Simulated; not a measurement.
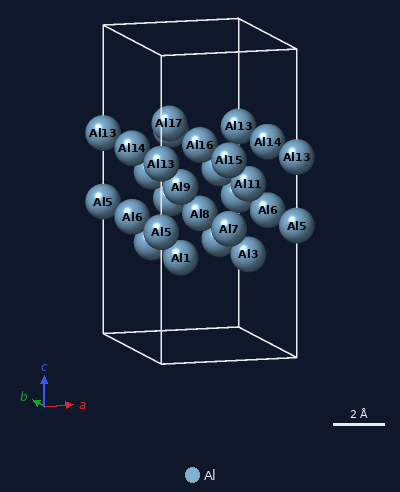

The input geometry (spheres-only view of the cell of the calculation, with the vacuum cut short, seen slightly off an axis; atoms are numbered from 1 in the order of the input). An atom can appear more than once, as a periodic image.

**Geometry relaxation, with input and output: Al (part 1 of 2)**

Al (slab, 17 atoms in the cell), computed with DFT LDA, scalar-relativistic, plane waves, PAW, PAW set soft_1, no spin polarisation.

The structure derives from an entry of the Crystallography Open Database. The input holds or restrains some coordinates. Forces given for the steps count only the free coordinates. Figures and captions count atoms from 1; the log counts them from 0 in places.

**Input file**
```yaml
crystal:
  lattice:
    - [5.634373102, 0.0, 0.0]
    - [0.0, 7.9682068563, 0.0]
    - [0.0, 0.0, 19.6723116275]
  atoms:
    - { symbol: Al, position: [0.25, 0.25, 0.2033314679] }
    - { symbol: Al, position: [0.25, 0.75, 0.2033314679] }
    - { symbol: Al, position: [0.75, 0.25, 0.2033314679] }
    - { symbol: Al, position: [0.75, 0.75, 0.2033314679] }
    - { symbol: Al, position: [0.0, 0.0, 0.2749343025] }
    - { symbol: Al, position: [0.0, 0.5, 0.2749343025] }
    - { symbol: Al, position: [0.5, 0.0, 0.2749343025] }
    - { symbol: Al, position: [0.5, 0.5, 0.2749343025] }
    - { symbol: Al, position: [0.25, 0.25, 0.3484027381] }
    - { symbol: Al, position: [0.25, 0.75, 0.3484027381] }
    - { symbol: Al, position: [0.75, 0.25, 0.3484027381] }
    - { symbol: Al, position: [0.75, 0.75, 0.3484027381] }
    - { symbol: Al, position: [0.0, 0.0, 0.4154220298] }
    - { symbol: Al, position: [0.0, 0.5, 0.4154220298] }
    - { symbol: Al, position: [0.5, 0.0, 0.4154220298] }
    - { symbol: Al, position: [0.5, 0.5, 0.4154220298] }
    - { symbol: Al, position: [0.1666666667, 0.25, 0.4798053682] }
basis:
  ecutwfc: 420
kpoints:
  mp_grid: { grid: [5, 4, 1] }
hamiltonian:
  xc: lda
  pseudopotentials: { kind: paw, paw: { folder: soft_1 } }
scf:
  occupations: { method: gaussian, width: 0.1 }
output:
  forces: true
  eigenvalues: true
  write_density: true
  write_potential: true
  elf: true
  volumetric_format: npy
relax:
  adjacent_minimum: "off"
  f_tol: 0.025
  max_steps: 16
  constraints:
    - { sites: [0, 1, 2, 3, 4, 5, 6, 7, 8, 9, 10, 11, 12, 13, 14, 15] }
    - { sites: [16], fix: xy }
efield:
  axis: 3
  dipole_correction: true
  ramp_width: 0.04
```

Machine: 2 threads of Arm Neoverse V1, 24 GiB of memory available, shared host.

Launch command:
```bash
dft run input.yaml --threads 2 --pin off --max-ram 6144MiB --backend cpu --events-out ev --progress --plain --runs-dir out
```

**Output**
```
Warning: [file] the record states the generating functional pbe (its physics header spells it `PBE`), which answers neither for hamiltonian.xc's functional nor for the lda family's — results may be inconsistent (PPs are generated against a specific XC)
Engine: dft, aarch64-unknown-linux-gnu
Pseudopotentials: kind: paw
Pseudopotential: Al, paw, valence charge 3, recommended cutoff 420 eV (normal), [file]
Functional definition: SPW92
  exchange = slater_x
  correlation = pw_c
Crystal: 17 atoms, lattice volume = 883.205 Å³
Basis set: ecut = 420 eV, 17313 PW (Γ)
Bands: 43, of which v1, the nominal top of the filled ones, is band 26 counted from 1 (25 counted from 0)
Symmetry: 2 space group operations
Space group: Pm (ITA 6), of the structure as read, at distance tolerance 9.6e-5 Å
k-points: 9 of 20 (time reversal used)
Non-local potential: Al, projectors of the file, l = 0: 2, l = 1: 2, l = 2: 1
PAW form: soft (Blöchl's): semilocal exchange-correlation on the pseudo side does not see the compensation charge
PAW frozen core: Al, regenerated for the run's functional, and the local potential with it (the file was generated under x = pbe(κ = 0.804, μ = 0.2195149727645171), c = pbe(β = 0.06672455060314922))
PAW one-centre angular grid: Al, 110 points (default); XC on 64 Gauss nodes
Initial density: superposition of atomic densities (neutral atoms: chi_scale 0, normalization atom)
Initial wavefunctions: pseudopotential atomic-orbital guess
Functional: x = slater, c = lda
SCF iter   1: F=—  HF=-8716.555373 eV  |F-HF|=—  |Δ(HF+E_count)|=         —  Δρ=1.85e-2  dr2=2.38e1  ethr=3.10e-3  p=-0.000 e·Å  D=-1.46e-8 V/Å  ΔV_dip=0.00 eV  dr2_dipole=3.10e-2  V_vac-E_F(+/−)=6.57/6.57 eV  ⟨swp⟩=10.2  Hψ=2614  notcnv=0  defer=1
efield: sawtooth ramp at fractional position 0.8216 (placed from the atoms, in the widest stretch of the axis that holds none; the zero of the levels goes with the place), width 0.0400; the density the first Hamiltonian is built on has a dipole p = -0.000 e·Å; the dipole correction subtracts the counter field D = -1.46e-8 V/Å, which shifts the + side's vacuum level by +0.00 eV against the − side's; the planar-averaged density in the ramp window peaks in size at 1.5e-8 e/Å³
preconditioner: auto → LDOS  [metal: Δε(μ)=0.040 eV  Ē_g=6.341 eV  σ=0.100 eV  W_gap=0.22  n_scr=80 (ndim 8)  ℏωp=8.9 eV  f_vac=0.498  D(μ)=8.61/eV (n_scr^D=32)  β→1.0]
SCF iter   2: F=—  HF=-8712.988567 eV  |F-HF|=—  |Δ(HF+E_count)|=    3.57e0  Δρ=1.20e-2  dr2=4.39e0  ethr=3.10e-3  p=-0.031 e·Å  D=-6.44e-3 V/Å  ΔV_dip=0.13 eV  dr2_dipole=2.60e-2  V_vac-E_F(+/−)=3.85/3.72 eV  ⟨swp⟩=4.0  Hψ=993  notcnv=0  defer=74
SCF iter   3: F=—  HF=-8712.216028 eV  |F-HF|=—  |Δ(HF+E_count)|=   7.73e-1  Δρ=2.03e-3  dr2=1.72e-1  ethr=3.10e-3  p=-0.029 e·Å  D=-5.91e-3 V/Å  ΔV_dip=0.12 eV  dr2_dipole=1.41e-3  V_vac-E_F(+/−)=4.61/4.50 eV  ⟨swp⟩=3.3  Hψ=860  notcnv=0  defer=74
SCF iter   4: F=—  HF=-8712.191552 eV  |F-HF|=—  |Δ(HF+E_count)|=   2.45e-2  Δρ=6.09e-4  dr2=2.25e-2  ethr=3.38e-4  p=-0.028 e·Å  D=-5.83e-3 V/Å  ΔV_dip=0.11 eV  dr2_dipole=9.81e-4  V_vac-E_F(+/−)=4.43/4.31 eV  ⟨swp⟩=2.4  Hψ=582  notcnv=0  defer=74
SCF iter   5: F=—  HF=-8712.188870 eV  |F-HF|=—  |Δ(HF+E_count)|=   2.68e-3  Δρ=2.11e-4  dr2=1.58e-3  ethr=4.41e-5  p=-0.028 e·Å  D=-5.65e-3 V/Å  ΔV_dip=0.11 eV  dr2_dipole=3.47e-4  V_vac-E_F(+/−)=4.38/4.26 eV  ⟨swp⟩=2.1  Hψ=460  notcnv=0  defer=74
SCF iter   6: F=—  HF=-8712.188824 eV  |F-HF|=—  |Δ(HF+E_count)|=   4.57e-5  Δρ=6.58e-5  dr2=1.47e-4  ethr=3.09e-6  p=-0.026 e·Å  D=-5.33e-3 V/Å  ΔV_dip=0.10 eV  dr2_dipole=2.97e-5  V_vac-E_F(+/−)=4.37/4.26 eV  ⟨swp⟩=2.2  Hψ=593  notcnv=0  defer=74
SCF iter   7: F=-8712.188811 eV  HF=-8712.188819 eV  |F-HF|=8.30e-6  |Δ(HF+E_count)|=   4.67e-6  Δρ=2.04e-5  dr2=1.19e-5  ethr=3.06e-8  p=-0.026 e·Å  D=-5.30e-3 V/Å  ΔV_dip=0.10 eV  dr2_dipole=2.51e-6  V_vac-E_F(+/−)=4.37/4.27 eV  ⟨swp⟩=30.1  Hψ=5198  notcnv=0
SCF 1 converged in 7 iterations: F = -8712.188811 eV  dr2 = 1.19e-5
  greatest PAW one-centre occupation: 0.532 electrons in one spin orbital (limit 2), on the Al atom at site 16 (counted from 0), in its partial waves of l = 0
relax step   1: F+E_penalty+E_count = -8712.18881116 eV  Δ(F+E_penalty+E_count) = +0.000e0 eV  max|allowed force component| = 5.541e-1 eV/Å  Δτ_max = 0.0000 Å  (7 SCF iters, dr2 threshold 1.56e-5 eV, accepted)
Initial density: handed on by an earlier stage of this run
Initial wavefunctions: those handed on with the density
iter 1 solved again at ethr=3.95e-5 eV; its pass at ethr=3.10e-3 eV (dr2=2.01e-2 eV) is discarded
SCF iter   1: F=—  HF=-8712.224197 eV  |F-HF|=—  |Δ(HF+E_count)|=         —  Δρ=6.61e-4  dr2=1.93e-2  ethr=3.95e-5  p=-0.026 e·Å  D=-5.30e-3 V/Å  ΔV_dip=0.10 eV  dr2_dipole=2.11e-3  V_vac-E_F(+/−)=4.36/4.25 eV  ⟨swp⟩=2.2  Hψ=1182  notcnv=0  defer=70
efield: sawtooth ramp at fractional position 0.8216 (handed on by an earlier solve), width 0.0400; the density the first Hamiltonian is built on has a dipole p = -0.026 e·Å; the dipole correction subtracts the counter field D = -5.30e-3 V/Å, which shifts the + side's vacuum level by +0.10 eV against the − side's; the planar-averaged density in the ramp window peaks in size at 9.3e-7 e/Å³
preconditioner: auto → LDOS  [metal: Δε(μ)=0.055 eV  Ē_g=6.021 eV  σ=0.100 eV  W_gap=0.30  n_scr=80 (ndim 8)  ℏωp=8.9 eV  f_vac=0.519  D(μ)=11.18/eV (n_scr^D=60)  β→1.0]
SCF iter   2: F=—  HF=-8712.221013 eV  |F-HF|=—  |Δ(HF+E_count)|=   3.18e-3  Δρ=3.94e-4  dr2=3.21e-3  ethr=3.79e-5  p=-0.026 e·Å  D=-5.33e-3 V/Å  ΔV_dip=0.10 eV  dr2_dipole=1.79e-4  V_vac-E_F(+/−)=4.37/4.27 eV  ⟨swp⟩=2.0  Hψ=510  notcnv=0  defer=70
SCF iter   3: F=—  HF=-8712.220534 eV  |F-HF|=—  |Δ(HF+E_count)|=   4.79e-4  Δρ=1.12e-4  dr2=5.74e-4  ethr=6.29e-6  p=-0.024 e·Å  D=-4.90e-3 V/Å  ΔV_dip=0.10 eV  dr2_dipole=6.22e-5  V_vac-E_F(+/−)=4.36/4.27 eV  ⟨swp⟩=2.0  Hψ=533  notcnv=0  defer=70
SCF iter   4: F=—  HF=-8712.220457 eV  |F-HF|=—  |Δ(HF+E_count)|=   7.72e-5  Δρ=3.53e-5  dr2=6.66e-5  ethr=1.13e-6  p=-0.024 e·Å  D=-4.94e-3 V/Å  ΔV_dip=0.10 eV  dr2_dipole=8.69e-6  V_vac-E_F(+/−)=4.37/4.27 eV  ⟨swp⟩=2.0  Hψ=552  notcnv=0  defer=70
SCF iter   5: F=-8712.220447 eV  HF=-8712.220450 eV  |F-HF|=2.61e-6  |Δ(HF+E_count)|=   6.89e-6  Δρ=7.69e-6  dr2=3.04e-6  ethr=3.76e-8  p=-0.024 e·Å  D=-4.95e-3 V/Å  ΔV_dip=0.10 eV  dr2_dipole=6.10e-7  V_vac-E_F(+/−)=4.37/4.27 eV  ⟨swp⟩=25.7  Hψ=4202  notcnv=0
SCF 2 converged in 5 iterations: F = -8712.220447 eV  dr2 = 3.04e-6
  Residual-converged pass: ⟨swp⟩=1.0  Hψ=423  notcnv=0  max |occ|·‖R‖ = 7.1e-9 eV (tolerance 1.0e-8 eV)  dr2=3.04e-6  dr2_onsite=1.39e-8  max |Δocc| = 1.6e-10
  greatest PAW one-centre occupation: 0.537 electrons in one spin orbital (limit 2), on the Al atom at site 16 (counted from 0), in its partial waves of l = 0
relax step   2: F+E_penalty+E_count = -8712.22044748 eV  Δ(F+E_penalty+E_count) = -3.164e-2 eV  max|allowed force component| = 2.009e-1 eV/Å  Δτ_max = 0.0851 Å  (5 SCF iters, dr2 threshold 1.92e-5 eV, accepted)
SCF iter   1: F=—  HF=-8712.227387 eV  |F-HF|=—  |Δ(HF+E_count)|=         —  Δρ=4.09e-4  dr2=8.70e-3  ethr=1.63e-4  p=-0.024 e·Å  D=-4.95e-3 V/Å  ΔV_dip=0.10 eV  dr2_dipole=1.38e-3  V_vac-E_F(+/−)=4.36/4.26 eV  ⟨swp⟩=2.0  Hψ=835  notcnv=0  defer=69
efield: sawtooth ramp at fractional position 0.8216 (handed on by an earlier solve), width 0.0400; the density the first Hamiltonian is built on has a dipole p = -0.024 e·Å; the dipole correction subtracts the counter field D = -4.95e-3 V/Å, which shifts the + side's vacuum level by +0.10 eV against the − side's; the planar-averaged density in the ramp window peaks in size at 1.0e-6 e/Å³
preconditioner: auto → LDOS  [metal: Δε(μ)=0.056 eV  Ē_g=6.013 eV  σ=0.100 eV  W_gap=0.31  n_scr=80 (ndim 8)  ℏωp=8.9 eV  f_vac=0.518  D(μ)=11.09/eV (n_scr^D=52)  β→1.0]
SCF iter   2: F=—  HF=-8712.226034 eV  |F-HF|=—  |Δ(HF+E_count)|=   1.35e-3  Δρ=2.26e-4  dr2=1.05e-3  ethr=1.71e-5  p=-0.023 e·Å  D=-4.80e-3 V/Å  ΔV_dip=0.09 eV  dr2_dipole=8.56e-5  V_vac-E_F(+/−)=4.36/4.27 eV  ⟨swp⟩=2.6  Hψ=656  notcnv=0  defer=69
SCF iter   3: F=—  HF=-8712.225974 eV  |F-HF|=—  |Δ(HF+E_count)|=   6.03e-5  Δρ=6.81e-5  dr2=2.14e-4  ethr=2.06e-6  p=-0.022 e·Å  D=-4.52e-3 V/Å  ΔV_dip=0.09 eV  dr2_dipole=1.94e-5  V_vac-E_F(+/−)=4.36/4.27 eV  ⟨swp⟩=2.0  Hψ=532  notcnv=0  defer=69
SCF iter   4: F=—  HF=-8712.225947 eV  |F-HF|=—  |Δ(HF+E_count)|=   2.73e-5  Δρ=2.56e-5  dr2=3.56e-5  ethr=4.21e-7  p=-0.022 e·Å  D=-4.58e-3 V/Å  ΔV_dip=0.09 eV  dr2_dipole=5.07e-6  V_vac-E_F(+/−)=4.36/4.27 eV  ⟨swp⟩=2.2  Hψ=531  notcnv=0  defer=69
SCF iter   5: F=-8712.225941 eV  HF=-8712.225943 eV  |F-HF|=2.14e-6  |Δ(HF+E_count)|=   3.86e-6  Δρ=6.03e-6  dr2=2.19e-6  ethr=4.95e-9  p=-0.022 e·Å  D=-4.58e-3 V/Å  ΔV_dip=0.09 eV  dr2_dipole=4.17e-7  V_vac-E_F(+/−)=4.36/4.27 eV  ⟨swp⟩=23.0  Hψ=4151  notcnv=0
SCF 3 converged in 5 iterations: F = -8712.225941 eV  dr2 = 2.19e-6
  greatest PAW one-centre occupation: 0.541 electrons in one spin orbital (limit 2), on the Al atom at site 16 (counted from 0), in its partial waves of l = 0
relax step   3: F+E_penalty+E_count = -8712.22594068 eV  Δ(F+E_penalty+E_count) = -5.493e-3 eV  max|allowed force component| = 4.827e-4 eV/Å  Δτ_max = 0.0559 Å  (5 SCF iters, dr2 threshold 2.52e-6 eV, accepted)
iter 1 solved again at ethr=4.30e-9 eV; its pass at ethr=3.10e-3 eV (dr2=2.19e-6 eV) is discarded
SCF iter   1: F=—  HF=-8712.225943 eV  |F-HF|=—  |Δ(HF+E_count)|=         —  Δρ=6.03e-6  dr2=2.19e-6  ethr=4.30e-9  p=-0.022 e·Å  D=-4.58e-3 V/Å  ΔV_dip=0.09 eV  dr2_dipole=4.17e-7  V_vac-E_F(+/−)=4.36/4.27 eV  ⟨swp⟩=1.0  Hψ=990  notcnv=0
efield: sawtooth ramp at fractional position 0.8216 (handed on by an earlier solve), width 0.0400; the density the first Hamiltonian is built on has a dipole p = -0.022 e·Å; the dipole correction subtracts the counter field D = -4.58e-3 V/Å, which shifts the + side's vacuum level by +0.09 eV against the − side's; the planar-averaged density in the ramp window peaks in size at 1.0e-6 e/Å³
preconditioner: auto → LDOS  [metal: Δε(μ)=0.060 eV  Ē_g=6.014 eV  σ=0.100 eV  W_gap=0.33  n_scr=80 (ndim 8)  ℏωp=8.9 eV  f_vac=0.518  D(μ)=11.05/eV (n_scr^D=52)  β→1.0]
SCF iter   2: F=—  HF=-8712.225943 eV  |F-HF|=—  |Δ(HF+E_count)|=   7.11e-8  Δρ=2.69e-6  dr2=2.58e-7  ethr=4.30e-9  p=-0.022 e·Å  D=-4.59e-3 V/Å  ΔV_dip=0.09 eV  dr2_dipole=4.65e-8  V_vac-E_F(+/−)=4.36/4.27 eV  ⟨swp⟩=2.2  Hψ=468  notcnv=0
SCF iter   3: F=—  HF=-8712.225943 eV  |F-HF|=—  |Δ(HF+E_count)|=   2.56e-8  Δρ=1.64e-6  dr2=1.03e-7  ethr=1.96e-10  p=-0.022 e·Å  D=-4.59e-3 V/Å  ΔV_dip=0.09 eV  dr2_dipole=4.38e-9  V_vac-E_F(+/−)=4.36/4.27 eV  ⟨swp⟩=11.4  Hψ=2535  notcnv=0
SCF iter   4: F=-8712.225943 eV  HF=-8712.225943 eV  |F-HF|=2.60e-10  |Δ(HF+E_count)|=   1.10e-8  Δρ=1.83e-7  dr2=7.97e-10  ethr=1.96e-10  p=-0.022 e·Å  D=-4.59e-3 V/Å  ΔV_dip=0.09 eV  dr2_dipole=2.82e-11  V_vac-E_F(+/−)=4.36/4.27 eV  ⟨swp⟩=10.8  Hψ=2393  notcnv=0
SCF 4 converged in 4 iterations: F = -8712.225943 eV  dr2 = 7.97e-10
relax step   4: F+E_penalty+E_count = -8712.22594278 eV  Δ(F+E_penalty+E_count) = -2.103e-6 eV  max|allowed force component| = 9.245e-5 eV/Å  Δτ_max = 0.0000 Å  (4 SCF iters, accepted)
```

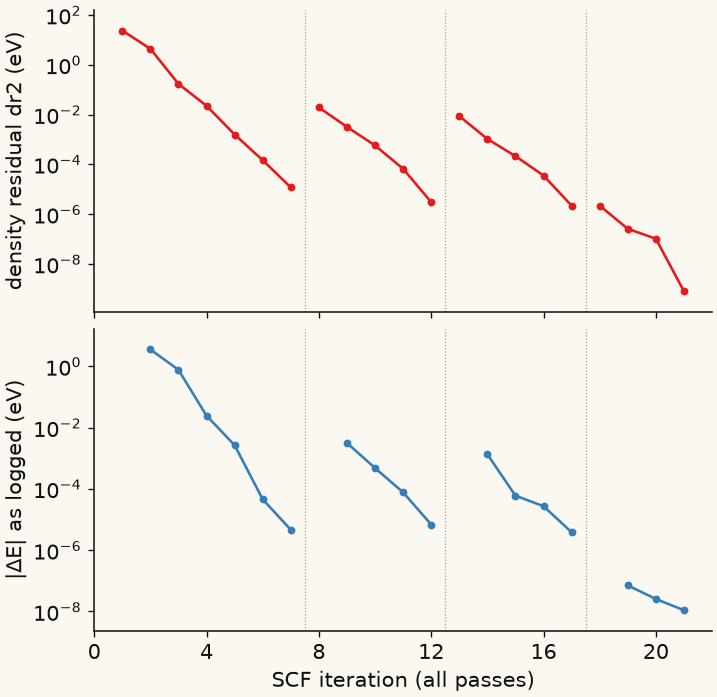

Convergence of the self-consistent field: density residual dr2 and size of the energy change against the SCF iteration. The dotted lines part the SCF passes of the relaxation: geometry steps, rejected trials and re-solves on a re-selected basis. The passes take 7, 5, 5 and 4 iterations.

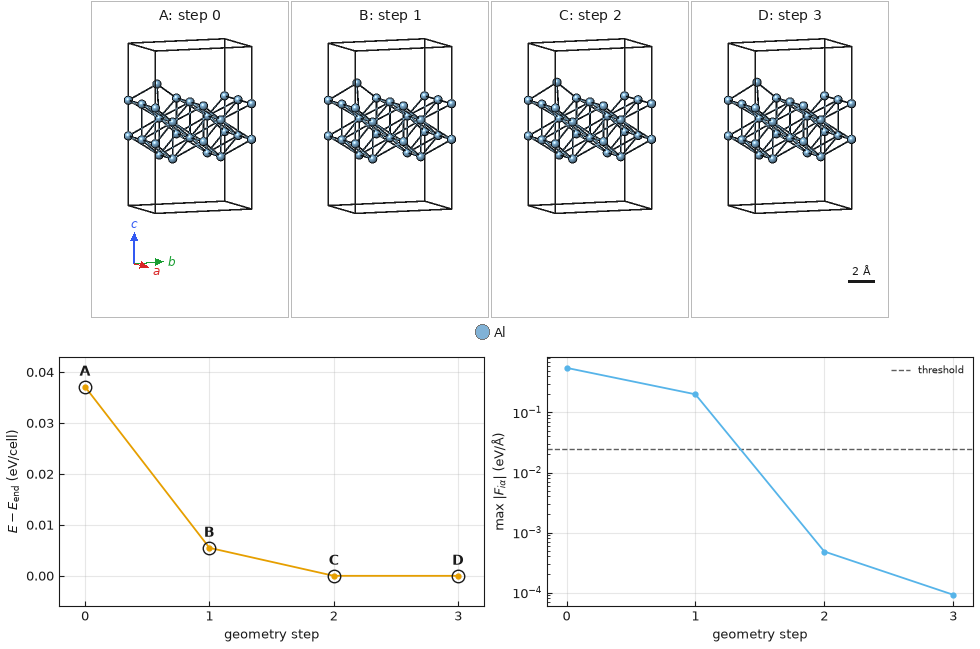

Frames of the restrained relaxation (ball-and-stick view of the cell of the calculation, with the vacuum cut short, seen slightly off an axis) above the curves, on which the letters mark them (the first geometry is step 0 here and step 1 in the log).

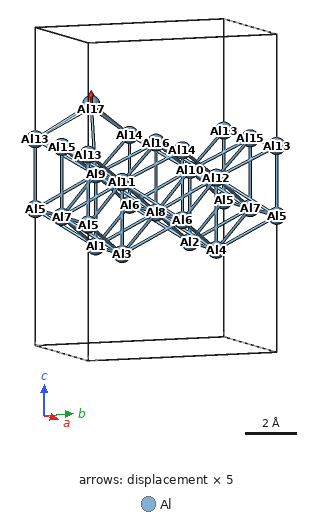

Start (faint) and end (solid) with the displacements as red arrows, magnified 5 times (ball-and-stick view of the cell of the calculation, with the vacuum cut short, seen slightly off an axis). The atom that moves furthest is Al17 (0.14 Å). The cell doesn't change. Among the contacts that change: Al9–Al17 2.627 → 2.766 Å, Al13–Al17 2.541 → 2.614 Å. Among the angles that change: Al13–Al17–Al14 103.3° → 99.3°, Al9–Al17–Al13 64.9° → 62.0°. After 3 geometry steps the energy has fallen by 37.1 meV per cell of the calculation. The largest force component goes from 0.55 to under 0.0001 eV/Å. (Atoms are counted from 1 in the order of the input.)

The LDA relaxation behind this (17 atoms in its input) took 70 s of wall time on 2 threads of Arm Neoverse V1. The machine was shared, so the time is rough. The program was a development build.
